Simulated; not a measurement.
# MnS: is there a lower state than plain starts find?, part 2 of 2

Plain starts of MnS have been run. Do the further runs listed below go lower? System: MnS, the deposited crystal structure (space group P6_3mc); the cell holds 4 atoms. Source: COD entry 1538836, which need not be the ambient phase.

DFT HSE06, PAW, plane waves, scalar-relativistic.

## 4. The moments typed in its input, symmetry off, plain SCF

Contents of input.yaml:

```yaml
crystal:
  lattice:
    - [3.99600108, 0.0, 0.0]
    - [-1.99800054, 3.46063845, 0.0]
    - [0.0, 0.0, 6.446]
  atoms:
    - { symbol: Mn, position: [0.33333333, 0.66666667, 0.0], spin: 4.5 }
    - { symbol: Mn, position: [0.66666667, 0.33333333, 0.5], spin: -4.5 }
    - { symbol: S, position: [0.33333333, 0.66666667, 0.375] }
    - { symbol: S, position: [0.66666667, 0.33333333, 0.875] }
  symmetry: { detect: false, time_reversal: true }
magnetization:
  spin_polarized: true
hamiltonian:
  xc: hse06
  pseudopotentials: { kind: paw }
basis:
  ecutwfc: 420
kpoints:
  mp_grid: { grid: [4, 4, 2] }
scf:
  occupations: { method: fermi_dirac, width: 0.1 }
  lower_state_search: "off"
output:
  forces: true
  stress: true
```

The run is started by

```bash
> dft run input.yaml --threads 4 --pin off --max-ram 10240MiB --backend cpu --events-out ev --progress --plain --runs-dir out
```

Output, shortened:

```text
[... 14 lines as in an earlier run ...]
Symmetry: 1 space group operations
k-points: 20 of 32 (time reversal used)
[... 8 lines as in an earlier run ...]
Starting moments: Σ|m| = 9 μB on 2 of 4 sites
[... 2 lines as in an earlier run ...]
[...]
SCF iter   1: F=—  HF=-9606.173950 eV  |F-HF|=—  |Δ(HF+E_count)|=         —  Δρ=6.24e-2 (↑6.24e-2 ↓6.24e-2)  dr2=1.38e1  dr2_m=1.34e-1  M=0.000 μB ∫|m|=8.138 μB  β_m=0.30  ethr=3.36e-2  ⟨swp⟩=2.0  Hψ=6130  notcnv=0
[...]
spin-set hold released at iteration 3 (the charge has settled, or the pull on large starting moments outlasts its swing): the magnetisation degrees of freedom join the quasi-Newton model from the next iteration; the mixer history was flushed
[...]
SCF 1 stopped early in 7 iterations: F = -9604.064452 eV  dr2 = 7.90e-5
[...]
Starting moments: Σ|m| = 9 μB on 2 of 4 sites; this step starts from the density that it was given
[...]
this state was not tested for a lower state beside it, because the functional holds exact exchange (a hybrid, or Hartree-Fock), whose exchange loop this test does not read (fock_operator); [...]
hybrid SCF converged: 3 outer / 18 inner (+7 warm-up), last move |dexx| = 9.92e-9 eV, tail = 6.98e-10 eV
Magnetization: 0.0000 μB (21.0000 up, 21.0000 down)
Absolute magnetization: 9.6688 μB (∫|ρ↑−ρ↓|, with the PAW one-centre terms)
Spin contamination: 4.9587 ħ² per cell (⟨S²⟩ above its minimum at these occupations)
Per-site moments (μB) at R_I (Å): [(4.3175121312810125, 0.9971156250000001), (-4.317512100399696, 0.9971156250000001), (-0.03323478906697712, 0.9971156250000001), (0.03323437123073345, 0.9971156250000001)]
Free energy (F): -9605.876945 eV
Frozen-core exchange: fock
[...]
E sigma→0 (E₀):  -9605.876945 eV
Entropy (-TS):   -0.000000 eV (-0.000 meV/atom)
Fermi energy:    7.477160 eV
[... 34 lines left out: energy terms, forces, stress, bands ...]
```

Wall time 44 s (4 threads of Arm Neoverse V2, shared host); peak memory 1.3 GiB.

The run ends in the same state as step 1 (antiferromagnetic); it took 25 iterations.

## 5. The moments typed in its input, standard search level

input.yaml, as its differences from that of step 4:

```diff
@@ -10,3 +10,2 @@
     - { symbol: S, position: [0.66666667, 0.33333333, 0.875] }
-  symmetry: { detect: false, time_reversal: true }
 magnetization:
@@ -22,3 +21,3 @@
   occupations: { method: fermi_dirac, width: 0.1 }
-  lower_state_search: "off"
+  lower_state_search: standard
 output:
@@ -26 +25,5 @@
   stress: true
+  write_density: true
+  write_potential: true
+  elf: true
+  volumetric_format: npy
```

The run is started by

```bash
> dft run input.yaml --threads 4 --pin off --max-ram 10240MiB --backend cpu --events-out ev --progress --plain --runs-dir out
```

Output, shortened:

```text
[... 2 lines as in an earlier run ...]
the run goes by scf.lower_state_search standard: where its kind and settings allow, a search for a lower-energy state can add stability tests and further SCF calculations, which can take several times, in some runs tens of times, as long as the SCF (see the manual's entry of the key); [...]
[... 24 lines as in an earlier run ...]
Starting moments: Σ|m| = 9 μB on 2 of 4 sites
Starting magnetic order: altermagnet, g-wave, bulk spin-momentum locking; spin-degenerate planes through Γ normal to [0 0 1], [1 -1 0], [1 2 0], [2 1 0] of the run's lattice
[... 3 lines as in an earlier run ...]
SCF iter   1: F=—  HF=-9605.549003 eV  |F-HF|=—  |Δ(HF+E_count)|=         —  Δρ=6.78e-2 (↑6.78e-2 ↓6.78e-2)  dr2=1.51e1  dr2_m=4.49e-1  M=0.000 μB ∫|m|=8.017 μB  β_m=0.30  ethr=3.66e-2  ⟨swp⟩=2.1  Hψ=2449  notcnv=0
[...]
this state was not tested for a lower state beside it, because the functional holds exact exchange (a hybrid, or Hartree-Fock), whose exchange loop this test does not read (fock_operator); [...]
hybrid SCF converged: 3 outer / 19 inner (+11 warm-up), last move |dexx| = 1.00e-8 eV, tail = 5.89e-10 eV
Magnetization: 0.0000 μB (21.0000 up, 21.0000 down)
Absolute magnetization: 9.6688 μB (∫|ρ↑−ρ↓|, with the PAW one-centre terms)
Spin contamination: 4.9587 ħ² per cell (⟨S²⟩ above its minimum at these occupations)
Per-site moments (μB) at R_I (Å): [(4.317512564309894, 0.9971156250000001), (-4.317512516567419, 0.9971156250000001), (-0.033234603638313445, 0.9971156250000001), (0.03323459879275814, 0.9971156250000001)]
Free energy (F): -9605.876945 eV
Frozen-core exchange: fock
[...]
E sigma→0 (E₀):  -9605.876945 eV
Entropy (-TS):   -0.000000 eV (-0.000 meV/atom)
Fermi energy:    7.477157 eV
[... 34 lines left out: energy terms, forces, stress, bands ...]
```

Run time: 20 s. Hardware: 4 threads of Arm Neoverse V2, shared host; peak memory 0.88 GiB.

Nothing new: the 30 iterations lead to the state found in step 1 (antiferromagnetic).

Under exact exchange the program makes no test for lower states, so this run searched nothing.

## 6. All ends together

```
step  iterations  state  moments of Mn1 Mn2 (μB)  total (μB)  gap (eV)  pressure (GPa)  above lowest (meV/atom)
   1          42      1               4.32 -4.32        0.00      3.21             0.6                      0.0
   2          32      2                4.37 4.37       10.00      2.21             2.0                     38.3
   3          30      1               4.32 -4.32        0.00      3.21             0.6                      0.0
   4          25      1               4.32 -4.32        0.00      3.21             0.6                      0.0
   5          30      1               4.32 -4.32        0.00      3.21             0.6                      0.0
```

States are numbered from the lowest. Starts by step: 2 parallel moments, default search level; 3 opposed moments +-, default search level; 4 the moments typed in its input, symmetry off, plain SCF; 5 the moments typed in its input, standard search level. Step 1 is the best of the earlier plain starts.

The 4 runs of this session took 1.7 min in all, from 19 s to 44 s each.

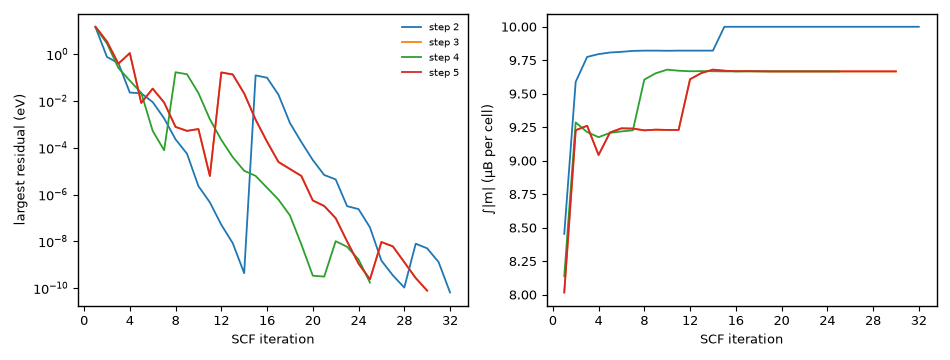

Residual and absolute moment along the iterations.

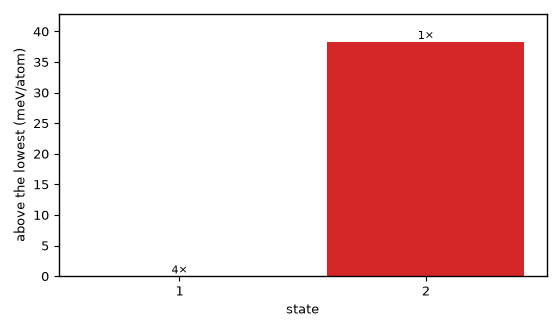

Energy of each distinct state, with the number of starts that reached it (red ferromagnetic, blue opposed moments, grey non-magnetic, green other).

## 7. Outcome

The summary covers parts 1 to 2.

| quantity | value |
| --- | --- |
| distinct states | 2 from 5 converged runs, the best start of step 1 counted |
| lowest state | antiferromagnetic |
| its moments | Mn1 4.32, Mn2 -4.32 μB |
| total moment | 0.00 μB per cell |
| gap on the k-mesh | 3.21 eV |
| pressure | 0.6 GPa |
| largest force | 0.030 eV/Å |
| next state | ferromagnetic, 38.3 meV/atom higher |

**Reading.** No run goes below the best plain start. 5 runs converged, to 2 different states. The best ferromagnetic state lies 38.3 meV/atom above the best antiferromagnetic one. These are lowest states among those tried, not proven ground states. The mesh is coarse, so energy differences (and at times their sign) aren't converged.
